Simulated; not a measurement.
LiMg2: single-point calculation

System: LiMg2 (Amm2, 6 atoms in the cell).
Method: DFT r2SCAN, scalar-relativistic, plane waves, PAW, no spin polarisation.

The structure derives from a Materials Project entry. Figures and captions count atoms from 1; the log counts them from 0 in places.

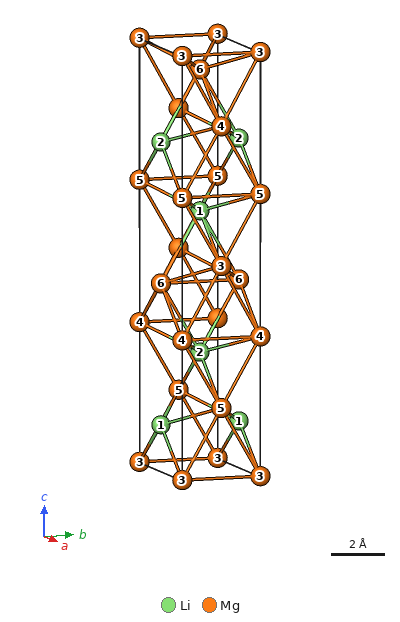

Fig. 1: The structure as given in the input (ball-and-stick view of the cell 2 times as large as that of the calculation, set on its symmetry axes, seen slightly off an axis; atoms are numbered from 1 in the order of the input). An atom can appear more than once, as a periodic image.

## The input
```yaml
crystal:
  lattice:
    - [0.0, 3.14890198, 0.0]
    - [5.00867879, 0.0, 0.0]
    - [0.0, -1.57445099, -8.17356312]
  atoms:
    - { symbol: Li, position: [0.11084593, 0.5, 0.22169186] }
    - { symbol: Li, position: [0.77757238, 0.5, 0.55514476] }
    - { symbol: Mg, position: [0.00195234, 0.0, 0.00390468] }
    - { symbol: Mg, position: [0.33144246, 0.0, 0.66288492] }
    - { symbol: Mg, position: [0.6672548, 0.0, 0.3345096] }
    - { symbol: Mg, position: [0.44426509, 0.5, 0.88853018] }
basis:
  ecutwfc: 500
  fft_grid_basis: typed
kpoints:
  mp_grid: { grid: [12, 8, 12] }
hamiltonian:
  xc: r2scan
  pseudopotentials: { kind: paw }
scf:
  occupations: { method: gaussian, width: 0.05 }
output:
  forces: true
  stress: true
  eigenvalues: true
  bader: true
  write_density: true
  volumetric_format: npy
```

Hardware: 2 threads of Arm Neoverse N1, 98 GiB of memory available, shared host.

Launch command:
```bash
dft run input.yaml --threads 2 --pin off --max-ram 4096MiB --backend cpu --events-out ev --progress --plain --runs-dir out
```

## The program's output
```
Engine: dft, aarch64-unknown-linux-gnu
Pseudopotentials: kind: paw
Pseudopotential: Li, paw, valence charge 3, recommended cutoff 500 eV (meta_gga), Li.paw
Pseudopotential: Mg, paw, valence charge 10, recommended cutoff 500 eV (meta_gga), Mg.paw
Functional definition: r2SCAN
  parameter k0 = 0.174
  parameter k1 = 0.065
  parameter a1 = 4.9479
  exchange = r2scan_x(k0 = k0, k1 = k1, a1 = a1)
  correlation = r2scan_c
Crystal: 6 atoms, lattice volume = 128.912 Å³
Basis set: ecut = 500 eV, 3275 PW (Γ), exchange–correlation on 96×160×256 points (64 copies of the dense FFT grid, shifted against one another)
Bands: 29, of which v1, the nominal top of the filled ones, is band 23 counted from 1 (22 counted from 0)
Symmetry: 4 space group operations
Space group: Amm2 (ITA 38), of the structure as read, at distance tolerance 5.1e-5 Å
k-points: 215 of 1152 (time reversal used)
Non-local potential: Li, projectors of the file, l = 0: 3, l = 1: 2, l = 2: 1
Non-local potential: Mg, projectors of the file, l = 0: 3, l = 1: 2, l = 2: 1
PAW form: soft (Blöchl's): semilocal exchange-correlation on the pseudo side does not see the compensation charge
PAW frozen core: Mg, regenerated for the run's functional (the file was generated under x = pbe(κ = 0.804, μ = 0.2195149727645171), c = pbe(β = 0.06672455060314922))
PAW one-centre angular grid: Li, 302 points (default); XC on 327 of its mesh's 2665 points in the sphere
PAW one-centre angular grid: Mg, 302 points (default); XC on 224 Gauss nodes
Initial density: superposition of atomic densities (neutral atoms: chi_scale 0, normalization atom), corrected by the library's trained network
Initial wavefunctions: pseudopotential atomic-orbital guess
Functional: x = r2scan, c = r2scan; τ floored in thin density (d = 2e-4 eV/Å³)
SCF iter   1: F=—  HF=-8115.997952 eV  |F-HF|=—  |Δ(HF+E_count)|=         —  Δρ=6.28e-3  dr2=1.90e-2  dr2_τ=2.15e-3  ethr=1.77e-3  ⟨swp⟩=7.8  Hψ=27980  notcnv=0  defer=17
preconditioner: auto → Kerker (q_TF=auto, 2.298 Å⁻¹)  [metal: Δε(μ)=0.001 eV  Ē_g=5.262 eV  σ=0.050 eV  W_gap=0.01  n_scr=18 (ndim 8)  ℏωp=10.3 eV  f_vac=0.000  D(μ)=2.30/eV (n_scr^D=10)]
SCF iter   2: F=—  HF=-8116.018501 eV  |F-HF|=—  |Δ(HF+E_count)|=   2.05e-2  Δρ=2.79e-3  dr2=7.40e-3  dr2_τ=1.25e-4  ethr=4.13e-5  ⟨swp⟩=2.0  Hψ=13901  notcnv=0  defer=289
SCF iter   3: F=—  HF=-8116.019215 eV  |F-HF|=—  |Δ(HF+E_count)|=   7.14e-4  Δρ=8.30e-4  dr2=1.81e-3  dr2_τ=1.70e-5  ethr=1.61e-5  ⟨swp⟩=2.6  Hψ=11140  notcnv=0  defer=289
SCF iter   4: F=—  HF=-8116.019265 eV  |F-HF|=—  |Δ(HF+E_count)|=   5.06e-5  Δρ=1.76e-4  dr2=1.16e-4  dr2_τ=7.88e-7  ethr=3.94e-6  ⟨swp⟩=1.9  Hψ=6373  notcnv=0  defer=289
SCF iter   5: F=—  HF=-8116.019242 eV  |F-HF|=—  |Δ(HF+E_count)|=   2.31e-5  Δρ=5.14e-5  dr2=3.54e-6  dr2_τ=5.11e-8  ethr=2.52e-7  ⟨swp⟩=2.0  Hψ=7034  notcnv=0  defer=289
SCF iter   6: F=—  HF=-8116.019242 eV  |F-HF|=—  |Δ(HF+E_count)|=   5.85e-7  Δρ=1.10e-5  dr2=2.63e-7  dr2_τ=1.02e-9  ethr=7.70e-9  ⟨swp⟩=2.0  Hψ=7032  notcnv=0  defer=289
SCF iter   7: F=-8116.019242 eV  HF=-8116.019242 eV  |F-HF|=4.43e-9  |Δ(HF+E_count)|=  1.66e-10  Δρ=2.29e-6  dr2=1.18e-8  dr2_τ=1.68e-10  ethr=2.17e-10  ⟨swp⟩=8.8  Hψ=30607  notcnv=0
SCF 1 converged in 7 iterations: F = -8116.019242 eV  dr2 = 1.18e-8
  greatest PAW one-centre occupation: 1.000 electrons in one spin orbital (limit 2), on the Mg atom at site 4 (counted from 0), in its partial waves of l = 0
SCF converged after 7 iterations
Free energy (F): -8116.019242 eV
Harris-Foulkes:  -8116.019242 eV  (|F-HF|=4.43e-9)
Internal energy: -8116.016406 eV  (E = F + TS)
E sigma→0 (E₀):  -8116.017824 eV
Entropy (-TS):   -0.002835 eV (-0.473 meV/atom)
Fermi energy:    4.297932 eV
--- Per-component energies (eV) ---
  E_band       = -1705.147068
  E_kinetic    = 340.006108
  E_local      = -7250.094565  (includes V_loc(G=0)·N_el)
  E_nonlocal   = 317.080997
  E_hartree    = 2631.066278
  E_xc         = -125.041381
  E_vxc        = -181.067761  (∫ρ·V_xc dr)
  E_paw        = -1228.579245  (= ΣΔE_a)
  E_vpaw       = -204.909910  (= ΣTr[D̂ρ^β])
  E_aug_tail   = -0.000211  (compensation charges beyond the density's cutoff)
  E_vtau       = 11.703277  (kinetic-family band-sum trace: ∫τ·v_τ [+ j·A + Jᵃ·Aᵃ] dr)
  E_ewald      = -2800.349554
  E_core_change = -0.104833  (= ΣΔE_core)
  E_smearing   = -0.002835  (= −TS)
  E_closure    = 0.000000  (closes the sum)
  Σ components = -8116.019242   (vs F -8116.019242, Δ=0.00e0)
--- Forces (eV/Å), atoms counted from 1 ---
  atom   1  Li    -0.00000000     0.00000000    -0.01125001
  atom   2  Li    -0.00000000     0.00000000     0.00454044
  atom   3  Mg     0.00000000    -0.00000000    -0.02640913
  atom   4  Mg     0.00000000     0.00000000     0.02576261
  atom   5  Mg     0.00000000    -0.00000000     0.01662422
  atom   6  Mg    -0.00000000     0.00000000    -0.00927184
  max |Σ_I F_I| component: 3.71e-6 eV/Å
--- Stress (GPa, compression-positive) ---
        0.829495       0.000000      -0.000000
        0.000000      -0.274370       0.000000
       -0.000000       0.000000       0.050809
  P = ⅓ Tr σ = 0.2020 GPa (2.020 kbar)
--- Band table (eV; the first three rows and the last of 215) ---
  k-point 0: bands = ["-74.5817", "-74.5696", "-74.5664", "-74.5581", "-43.4994", "-43.4780", "-39.6883", "-39.6830", "-39.6720", "-39.6719", "-39.6666", "-39.6661", "-39.6620", "-39.6570", "-39.6530", "-39.6517", "-39.6459", "-39.6400", "-2.3763", "-0.0460", "0.2640", "3.1414", "4.5734", "5.4360", "5.5029", "5.8021", "6.1625", "7.6850", "8.4105"]
  k-point 1: bands = ["-74.5817", "-74.5696", "-74.5664", "-74.5581", "-43.4994", "-43.4780", "-39.6883", "-39.6833", "-39.6720", "-39.6717", "-39.6666", "-39.6659", "-39.6620", "-39.6570", "-39.6530", "-39.6517", "-39.6460", "-39.6400", "-2.3643", "-0.2669", "0.5174", "3.1556", "4.5751", "5.1129", "5.5557", "5.8581", "6.2091", "7.7860", "8.5643"]
  k-point 2: bands = ["-74.5817", "-74.5696", "-74.5664", "-74.5581", "-43.4994", "-43.4780", "-39.6883", "-39.6838", "-39.6720", "-39.6713", "-39.6667", "-39.6653", "-39.6619", "-39.6570", "-39.6530", "-39.6517", "-39.6464", "-39.6400", "-2.3293", "-0.5599", "0.9087", "3.1976", "4.5695", "4.7921", "5.0967", "6.1903", "6.2756", "8.0162", "8.9839"]
  k-point 214: bands = ["-74.5803", "-74.5685", "-74.5653", "-74.5570", "-43.4944", "-43.4735", "-39.6961", "-39.6884", "-39.6816", "-39.6727", "-39.6716", "-39.6670", "-39.6667", "-39.6602", "-39.6589", "-39.6587", "-39.6530", "-39.6496", "2.5547", "2.9470", "3.2280", "3.3252", "3.4079", "4.2841", "5.0403", "5.1702", "6.0753", "6.5995", "7.1962"]
--- Bader charges: 6 sites ---
  site symbol  charge [e]  shift [e]
     0     Li      0.8384     0.0003
     1     Li      0.8383     0.0004
     2     Mg      0.2561     0.0002
     3     Mg      0.0752     0.0002
     4     Mg     -1.0266     0.0003
     5     Mg     -0.9813     0.0001
  estimated error of the sums over rays = 4.9e-4 e
```

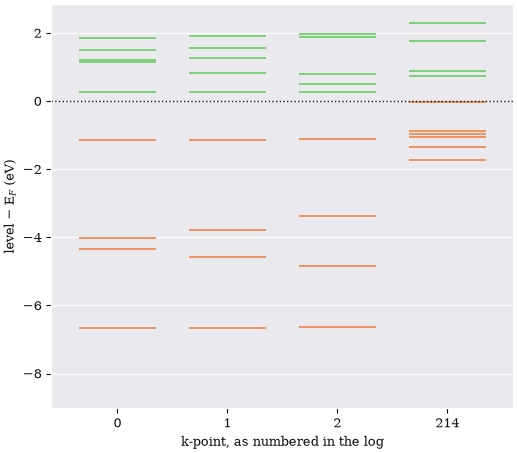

Fig. 2: Kohn–Sham levels near the Fermi level (dotted) at the few k-points that the log prints; levels within 0.02 eV of each other stand side by side. The system is metallic on the full mesh.

## Summary

| quantity | value |
| --- | --- |
| outcome | converged |
| space group (tolerance 0.01 Å) | Amm2 (38) |
| electrons treated | 46 |
| free energy | −8116.0192 eV |
| Fermi energy | 4.298 eV |
| gap on the k-point mesh | none (metallic) |
| pressure | 0.20 GPa |
| largest force (length of the vector) | 0.026 eV/Å |
| wall time | 3 min (CPU time 5.9 min) |
| peak memory | 1.1 GiB |
